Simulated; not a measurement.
# Run report: CrAgO₂, geometry relaxation (part 1 of 3)

- system: CrAgO₂ (4 atoms in the cell)
- method: DFT PBE, scalar-relativistic, plane waves, PAW, spin-polarised

The structure derives from an entry of the Crystallography Open Database.

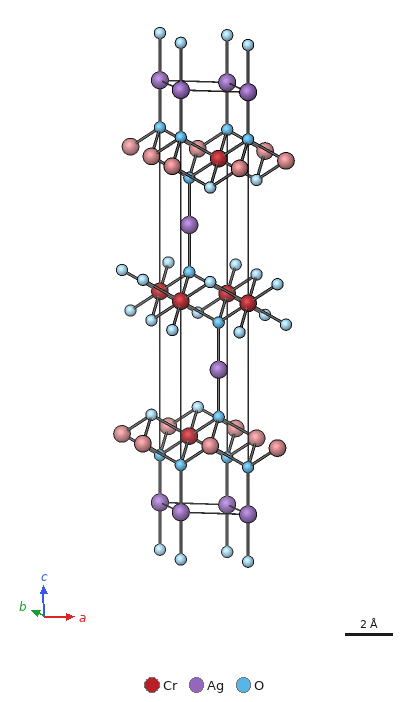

Fig. 1: The input geometry (ball-and-stick view of the cell 3 times as large as that of the calculation, set on its symmetry axes, seen slightly off an axis; neighbours outside the cell are drawn fainter).

### Key numbers

- outcome: converged
- space group (tolerance 0.01 Å): R-3m (166)
- electrons treated: 45
- free energy: −12103.5515 eV
- Fermi energy: 12.607 eV
- gap on the k-point mesh: 0.40 eV
- net moment of the cell: 3.00 μB
- integrated absolute moment: 3.08 μB
- pressure: 0.02 GPa
- final volume: 49.14 Å³
- largest force (length of the vector) at the end: 0.001 eV/Å
- final cell: a = 6.474 Å, b = 6.474 Å, c = 6.474 Å, α = 26.95°, β = 26.95°, γ = 26.95°
- hardware: 1 thread of Intel Xeon (Sapphire Rapids), 10 GiB of memory available, shared host
- wall time: 2.6 min
- peak memory: 0.74 GiB

Semilocal DFT without U tends to delocalise the d electrons of such compounds and to underestimate the gap.

### Input file
```yaml
crystal:
  lattice:
    - [1.4925, 0.8616952768, 6.17]
    - [-1.4925, 0.8616952768, 6.17]
    - [0.0, -1.7233905535, 6.17]
  atoms:
    - { symbol: Cr, position: [0.5, 0.5, 0.5], spin: 2.64 }
    - { symbol: Ag, position: [0.0, 0.0, 0.0] }
    - { symbol: O, position: [0.1119, 0.1119, 0.1119] }
    - { symbol: O, position: [0.8881, 0.8881, 0.8881] }
basis:
  ecutwfc: 420
kpoints:
  mp_grid: { grid: [12, 12, 12] }
hamiltonian:
  xc: pbe
scf:
  occupations: { method: gaussian, width: 0.02 }
output:
  forces: true
  stress: true
  eigenvalues: true
  populations: true
magnetization:
  spin_polarized: true
relax:
  adjacent_minimum: "off"
  f_tol: 0.005
  max_steps: 80
  cell: { stress_tol: 0.05 }
```

Command:
```bash
dft run input.yaml --threads 1 --pin off --max-ram 2560MiB --backend cpu --events-out ev --progress --plain --runs-dir out
```

### The program's output
```
basis.fft_grid_basis auto: the FFT boxes are laid along the combinations [[1, 0, -1], [0, 1, -1], [0, 0, 1]] of the cell's own vectors, 2.985, 2.985 and 6.406 Å long. The dense box has 20×20×45 points. Along the cell's own vectors, as sized, it would have 45×45×45, 5.06 times as many. Of the 12 symmetry operations that the crystal satisfies within crystal.symmetry.tolerance (time reversal apart; of a slab, those that keep its plane) the dense box along the cell's own vectors carries 12, and the one as laid loses 8 of those. basis.fft_grid_basis: typed keeps the cell's own vectors: state it where this run's energies or levels are differenced outside the engine with another run's, or held beside a run that keeps those vectors.
Engine: dft, x86_64-unknown-linux-gnu
Pseudopotentials: kind: paw
Pseudopotential: Cr, paw, valence charge 14, recommended cutoff 420 eV (normal), Cr.paw
Pseudopotential: Ag, paw, valence charge 19, recommended cutoff 420 eV (normal), Ag.paw
Pseudopotential: O, paw, valence charge 6, recommended cutoff 420 eV (normal), O.paw
Functional definition: PBE
  parameter kappa = 0.804
  parameter beta = 0.06672455060314922
  exchange = pbe_x(kappa = kappa, mu = beta*pi^2/3)
  correlation = pbe_c(beta = beta)
Crystal: 4 atoms, lattice volume = 47.611 Å³
Basis set: ecut = 420 eV, 915 PW (Γ), FFT grids on a1−a3, a2−a3, a3, exchange–correlation on 40×40×90 points (8 copies of the dense FFT grid, shifted against one another)
Bands: 29, of which v1, the nominal top of the filled ones, is band 23 counted from 1 (22 counted from 0)
Symmetry: 12 space group operations
Space group: R-3m (ITA 166), of the structure as read, at distance tolerance 3.6e-5 Å
Magnetic group: BNS 166.97 (UNI 1327), of the structure as read, at distance tolerance 3.6e-5 Å
k-points: 189 of 1728
Non-local potential: Cr, projectors of the file, l = 0: 3, l = 1: 2, l = 2: 3, l = 3: 1
Non-local potential: Ag, projectors of the file, l = 0: 3, l = 1: 2, l = 2: 2, l = 3: 1
Non-local potential: O, projectors of the file, l = 0: 2, l = 1: 2, l = 2: 1
PAW form: soft (Blöchl's): semilocal exchange-correlation on the pseudo side does not see the compensation charge
PAW one-centre angular grid: Cr, 590 points (default); XC on 64 Gauss nodes
PAW one-centre angular grid: Ag, 590 points (default); XC on 64 Gauss nodes
PAW one-centre angular grid: O, 110 points (default); XC on 64 Gauss nodes
Initial density: superposition of atomic densities (chi_scale 0.1, normalization cell, long waves kept (reshape's long-wave potential 0.55 eV rms))
Starting moments: Σ|m| = 2.64 μB on 1 of 4 sites
Initial wavefunctions: pseudopotential atomic-orbital guess
Functional: x = pbe(κ = 0.804, μ = 0.2195149727645171), c = pbe(β = 0.06672455060314922)
SCF iter   1: F=—  HF=-12103.771581 eV  |F-HF|=—  |Δ(HF+E_count)|=         —  Δρ=4.49e-2 (↑3.99e-2 ↓4.49e-2)  dr2=3.02e0  dr2_m=2.93e-1  M=2.749 μB ∫|m|=2.784 μB  β_m=0.30  ethr=3.10e-3  ⟨swp⟩=5.0  Hψ=38133  notcnv=0
Mixer restart at iter 1: flushing history
preconditioner: auto → Kerker (q_TF=auto, 2.703 Å⁻¹)  [metal: Δε(μ)=0.000 eV  Ē_g=10.737 eV  σ=0.020 eV  W_gap=0.01  n_scr=16 (ndim 8)  ℏωp=29.0 eV  f_vac=0.000  D(μ)=5.03/eV (n_scr^D=68)]
spin=Collinear: Kerker preconditioning applied to the charge; magnetization (m = ρ↑ − ρ↓) channel mixes plain (no charge-response kernel on spin).
SCF iter   2: F=—  HF=-12103.591972 eV  |F-HF|=—  |Δ(HF+E_count)|=   1.80e-1  Δρ=3.44e-2 (↑3.17e-2 ↓3.44e-2)  dr2=1.26e0  dr2_m=2.83e-1  M=2.935 μB ∫|m|=2.950 μB  β_m=0.65  ethr=3.10e-3  ⟨swp⟩=2.0  Hψ=16222  notcnv=0  defer=446
preconditioner: auto → none  [insulator: Δε(μ)=0.021 eV  Ē_g=10.630 eV  σ=0.020 eV  W_gap=0.55  n_scr=16 (ndim 8)  ℏωp=29.0 eV  f_vac=0.000  D(μ)=1.44/eV (n_scr^D=4)  ε∞_Penn≈8.4]
SCF iter   3: F=—  HF=-12103.555988 eV  |F-HF|=—  |Δ(HF+E_count)|=   3.60e-2  Δρ=1.15e-2 (↑9.40e-3 ↓1.15e-2)  dr2=2.34e-1  dr2_m=4.16e-3  M=3.000 μB ∫|m|=3.039 μB  β_m=0.62  ethr=2.80e-3  ⟨swp⟩=2.5  Hψ=18045  notcnv=0  defer=448
SCF iter   4: F=—  HF=-12103.504499 eV  |F-HF|=—  |Δ(HF+E_count)|=         —  Δρ=4.44e-3 (↑4.44e-3 ↓3.32e-3)  dr2=1.10e-2  dr2_m=2.83e-3  M=3.000 μB ∫|m|=3.053 μB  β_m=0.62  ethr=5.19e-4  ⟨swp⟩=2.1  Hψ=19256  notcnv=0  defer=496
Mixer restart at iter 4: flushing history
SCF iter   5: F=—  HF=-12103.512335 eV  |F-HF|=—  |Δ(HF+E_count)|=   7.84e-3  Δρ=2.43e-3 (↑2.42e-3 ↓2.43e-3)  dr2=8.64e-3  dr2_m=5.55e-4  M=3.000 μB ∫|m|=3.056 μB  β_m=0.56  ethr=2.43e-5  ⟨swp⟩=2.0  Hψ=21773  notcnv=0  defer=496
SCF iter   6: F=—  HF=-12103.511279 eV  |F-HF|=—  |Δ(HF+E_count)|=   1.06e-3  Δρ=1.51e-3 (↑1.51e-3 ↓1.36e-3)  dr2=3.88e-3  dr2_m=2.27e-4  M=3.000 μB ∫|m|=3.057 μB  β_m=0.54  ethr=1.92e-5  ⟨swp⟩=2.0  Hψ=22176  notcnv=0  defer=496
SCF iter   7: F=—  HF=-12103.511834 eV  |F-HF|=—  |Δ(HF+E_count)|=   5.55e-4  Δρ=9.12e-4 (↑9.12e-4 ↓6.32e-4)  dr2=8.30e-4  dr2_m=7.29e-5  M=3.000 μB ∫|m|=3.058 μB  β_m=0.45  ethr=8.63e-6  ⟨swp⟩=2.0  Hψ=16485  notcnv=0  defer=494
SCF iter   8: F=—  HF=-12103.511683 eV  |F-HF|=—  |Δ(HF+E_count)|=   1.51e-4  Δρ=2.47e-4 (↑2.47e-4 ↓1.95e-4)  dr2=4.95e-5  dr2_m=8.97e-6  M=3.000 μB ∫|m|=3.059 μB  β_m=0.54  ethr=1.84e-6  ⟨swp⟩=2.5  Hψ=17867  notcnv=0  defer=494
SCF iter   9: F=—  HF=-12103.512016 eV  |F-HF|=—  |Δ(HF+E_count)|=   3.33e-4  Δρ=1.61e-4 (↑9.09e-5 ↓1.61e-4)  dr2=2.20e-5  dr2_m=1.50e-6  M=3.000 μB ∫|m|=3.060 μB  β_m=0.46  ethr=1.10e-7  ⟨swp⟩=2.1  Hψ=17226  notcnv=0  defer=494
SCF iter  10: F=—  HF=-12103.512012 eV  |F-HF|=—  |Δ(HF+E_count)|=   4.49e-6  Δρ=3.77e-5 (↑3.77e-5 ↓3.41e-5)  dr2=1.27e-7  dr2_m=5.12e-7  M=3.000 μB ∫|m|=3.060 μB  β_m=0.62  ethr=4.90e-8  ⟨swp⟩=2.3  Hψ=16573  notcnv=0  defer=494
SCF iter  11: F=—  HF=-12103.512012 eV  |F-HF|=—  |Δ(HF+E_count)|=   3.16e-7  Δρ=1.69e-5 (↑7.17e-6 ↓1.69e-5)  dr2=1.81e-7  dr2_m=4.19e-8  M=3.000 μB ∫|m|=3.060 μB  β_m=0.68  ethr=2.83e-10  ⟨swp⟩=2.0  Hψ=19089  notcnv=0  defer=494
SCF iter  12: F=—  HF=-12103.512012 eV  |F-HF|=—  |Δ(HF+E_count)|=   9.26e-9  Δρ=3.02e-6 (↑1.70e-6 ↓3.02e-6)  dr2=6.08e-9  dr2_m=1.09e-9  M=3.000 μB ∫|m|=3.060 μB  β_m=0.75  ethr=2.83e-10  ⟨swp⟩=2.1  Hψ=15565  notcnv=0  defer=494
SCF iter  13: F=-12103.512012 eV  HF=-12103.512012 eV  |F-HF|=9.64e-11  |Δ(HF+E_count)|=  7.97e-10  Δρ=5.61e-7 (↑4.84e-7 ↓5.61e-7)  dr2=1.70e-10  dr2_m=7.15e-11  M=3.000 μB ∫|m|=3.060 μB  ethr=1.35e-11  ⟨swp⟩=6.3  Hψ=37106  notcnv=0
SCF 1 converged in 13 iterations: F = -12103.512012 eV  dr2 = 1.70e-10
  greatest PAW one-centre occupation: 1.000 electrons in one spin orbital (limit 2), on the Ag atom at site 1 (counted from 0), in its partial waves of l = 0
relax step   1: F+E_penalty+E_count = -12103.51201183 eV  Δ(F+E_penalty+E_count) = +0.000e0 eV  max|allowed force component| = 5.959e-1 eV/Å  Δτ_max = 0.0000 Å  P = +4.234 GPa  Ω = 47.611 Å³  (13 SCF iters, dr2 threshold 1.00e-7 eV, accepted)
Crystal: 4 atoms, lattice volume = 48.878 Å³
Basis set: ecut = 420 eV, 939 PW (Γ), FFT grids on a1−a3, a2−a3, a3, exchange–correlation on 40×40×90 points (8 copies of the dense FFT grid, shifted against one another)
Initial density: handed on by an earlier stage of this run
Starting moments: Σ|m| = 2.64 μB on 1 of 4 sites; this step starts from the density that it was given
Initial wavefunctions: those handed on with the density
iter 1 solved again at ethr=1.74e-5 eV; its pass at ethr=3.10e-3 eV (dr2=7.83e-3 eV) is discarded
SCF iter   1: F=—  HF=-12103.541405 eV  |F-HF|=—  |Δ(HF+E_count)|=         —  Δρ=2.97e-3 (↑2.97e-3 ↓2.28e-3)  dr2=7.83e-3  dr2_m=5.06e-4  M=3.000 μB ∫|m|=3.073 μB  β_m=0.65  ethr=1.74e-5  ⟨swp⟩=1.3  Hψ=50427  notcnv=0
preconditioner: auto → none  [insulator: Δε(μ)=0.563 eV  Ē_g=10.419 eV  σ=0.020 eV  W_gap=1.00  n_scr=16 (ndim 8)  ℏωp=28.6 eV  f_vac=0.017  D(μ)=0.00/eV (n_scr^D=0)  ε∞_Penn≈8.5]
SCF iter   2: F=—  HF=-12103.543479 eV  |F-HF|=—  |Δ(HF+E_count)|=   2.07e-3  Δρ=2.66e-3 (↑2.66e-3 ↓2.62e-3)  dr2=1.36e-2  dr2_m=9.27e-5  M=3.000 μB ∫|m|=3.072 μB  β_m=0.31  ethr=1.74e-5  ⟨swp⟩=2.4  Hψ=20867  notcnv=0
SCF iter   3: F=—  HF=-12103.540577 eV  |F-HF|=—  |Δ(HF+E_count)|=   2.90e-3  Δρ=1.05e-3 (↑1.05e-3 ↓7.81e-4)  dr2=2.89e-4  dr2_m=1.35e-4  M=3.000 μB ∫|m|=3.073 μB  β_m=0.48  ethr=1.74e-5  ⟨swp⟩=2.1  Hψ=18627  notcnv=0  defer=126
SCF iter   4: F=—  HF=-12103.541546 eV  |F-HF|=—  |Δ(HF+E_count)|=   9.69e-4  Δρ=2.80e-4 (↑2.80e-4 ↓2.54e-4)  dr2=3.87e-5  dr2_m=1.74e-5  M=3.000 μB ∫|m|=3.074 μB  β_m=0.49  ethr=6.42e-7  ⟨swp⟩=2.0  Hψ=22621  notcnv=0  defer=126
SCF iter   5: F=—  HF=-12103.541648 eV  |F-HF|=—  |Δ(HF+E_count)|=   1.01e-4  Δρ=1.60e-4 (↑8.68e-5 ↓1.60e-4)  dr2=2.26e-5  dr2_m=3.06e-6  M=3.000 μB ∫|m|=3.074 μB  β_m=0.60  ethr=8.61e-8  ⟨swp⟩=2.1  Hψ=16066  notcnv=0  defer=142
SCF iter   6: F=—  HF=-12103.541738 eV  |F-HF|=—  |Δ(HF+E_count)|=   9.08e-5  Δρ=5.09e-5 (↑5.09e-5 ↓4.70e-5)  dr2=1.88e-6  dr2_m=4.79e-7  M=3.000 μB ∫|m|=3.075 μB  β_m=0.63  ethr=5.02e-8  ⟨swp⟩=2.1  Hψ=18217  notcnv=0  defer=256
SCF iter   7: F=—  HF=-12103.541744 eV  |F-HF|=—  |Δ(HF+E_count)|=   6.05e-6  Δρ=2.51e-5 (↑2.46e-5 ↓2.51e-5)  dr2=5.65e-7  dr2_m=1.02e-7  M=3.000 μB ∫|m|=3.075 μB  β_m=0.61  ethr=4.18e-9  ⟨swp⟩=2.0  Hψ=18836  notcnv=0  defer=271
SCF iter   8: F=—  HF=-12103.541745 eV  |F-HF|=—  |Δ(HF+E_count)|=   2.20e-7  Δρ=6.24e-6 (↑6.24e-6 ↓4.92e-6)  dr2=1.24e-8  dr2_m=8.35e-9  M=3.000 μB ∫|m|=3.075 μB  β_m=0.64  ethr=1.26e-9  ⟨swp⟩=2.0  Hψ=18704  notcnv=0  defer=274
SCF iter   9: F=-12103.541745 eV  HF=-12103.541745 eV  |F-HF|=3.00e-8  |Δ(HF+E_count)|=   1.88e-8  Δρ=4.23e-6 (↑3.43e-6 ↓4.23e-6)  dr2=3.24e-8  dr2_m=7.70e-10  M=3.000 μB ∫|m|=3.075 μB  ethr=2.75e-11  ⟨swp⟩=3.6  Hψ=36127  notcnv=0
SCF 2 converged in 9 iterations: F = -12103.541745 eV  dr2 = 3.24e-8
relax step   2: F+E_penalty+E_count = -12103.54174461 eV  Δ(F+E_penalty+E_count) = -2.973e-2 eV  max|allowed force component| = 1.466e-1 eV/Å  Δτ_max = 0.0287 Å  P = +0.735 GPa  Ω = 48.878 Å³  energy of the carried Pulay correction = -4.538e-3 eV  (9 SCF iters, dr2 threshold 4.00e-7 eV, accepted)
Crystal: 4 atoms, lattice volume = 49.098 Å³
iter 1 solved again at ethr=1.18e-6 eV; its pass at ethr=3.10e-3 eV (dr2=5.30e-4 eV) is discarded
SCF iter   1: F=—  HF=-12103.544721 eV  |F-HF|=—  |Δ(HF+E_count)|=         —  Δρ=7.25e-4 (↑7.25e-4 ↓5.60e-4)  dr2=4.01e-4  dr2_m=4.84e-5  M=3.000 μB ∫|m|=3.075 μB  β_m=0.65  ethr=1.18e-6  ⟨swp⟩=2.0  Hψ=49778  notcnv=0
preconditioner: auto → none  [insulator: Δε(μ)=0.449 eV  Ē_g=10.394 eV  σ=0.020 eV  W_gap=1.00  n_scr=16 (ndim 8)  ℏωp=28.5 eV  f_vac=0.017  D(μ)=0.00/eV (n_scr^D=0)  ε∞_Penn≈8.5]
SCF iter   2: F=—  HF=-12103.544881 eV  |F-HF|=—  |Δ(HF+E_count)|=   1.61e-4  Δρ=5.65e-4 (↑5.65e-4 ↓5.40e-4)  dr2=6.83e-4  dr2_m=4.75e-6  M=3.000 μB ∫|m|=3.075 μB  β_m=0.32  ethr=8.91e-7  ⟨swp⟩=2.0  Hψ=20911  notcnv=0
SCF iter   3: F=—  HF=-12103.544713 eV  |F-HF|=—  |Δ(HF+E_count)|=   1.68e-4  Δρ=2.62e-4 (↑2.62e-4 ↓1.65e-4)  dr2=1.53e-5  dr2_m=1.07e-5  M=3.000 μB ∫|m|=3.075 μB  β_m=0.44  ethr=8.91e-7  ⟨swp⟩=2.0  Hψ=15581  notcnv=0
SCF iter   4: F=—  HF=-12103.544742 eV  |F-HF|=—  |Δ(HF+E_count)|=   2.81e-5  Δρ=6.12e-5 (↑6.12e-5 ↓4.00e-5)  dr2=6.54e-7  dr2_m=7.12e-7  M=3.000 μB ∫|m|=3.075 μB  β_m=0.47  ethr=3.41e-8  ⟨swp⟩=2.0  Hψ=17955  notcnv=0
SCF iter   5: F=—  HF=-12103.544744 eV  |F-HF|=—  |Δ(HF+E_count)|=   2.15e-6  Δρ=2.44e-5 (↑2.44e-5 ↓1.77e-5)  dr2=2.65e-7  dr2_m=1.19e-7  M=3.000 μB ∫|m|=3.075 μB  β_m=0.48  ethr=1.45e-9  ⟨swp⟩=2.0  Hψ=19089  notcnv=0
SCF iter   6: F=-12103.544744 eV  HF=-12103.544744 eV  |F-HF|=3.09e-7  |Δ(HF+E_count)|=   7.22e-7  Δρ=1.33e-5 (↑1.28e-5 ↓1.33e-5)  dr2=3.70e-7  dr2_m=1.49e-8  M=3.000 μB ∫|m|=3.075 μB  ethr=5.88e-10  ⟨swp⟩=2.0  Hψ=35381  notcnv=0
SCF 3 converged in 6 iterations: F = -12103.544744 eV  dr2 = 3.70e-7
relax step   3: F+E_penalty+E_count = -12103.54474415 eV  Δ(F+E_penalty+E_count) = -3.000e-3 eV  max|allowed force component| = 5.779e-2 eV/Å  Δτ_max = 0.0038 Å  P = -0.047 GPa  Ω = 49.098 Å³  energy of the carried Pulay correction = -5.313e-3 eV  (6 SCF iters, dr2 threshold 4.00e-7 eV, accepted)
```
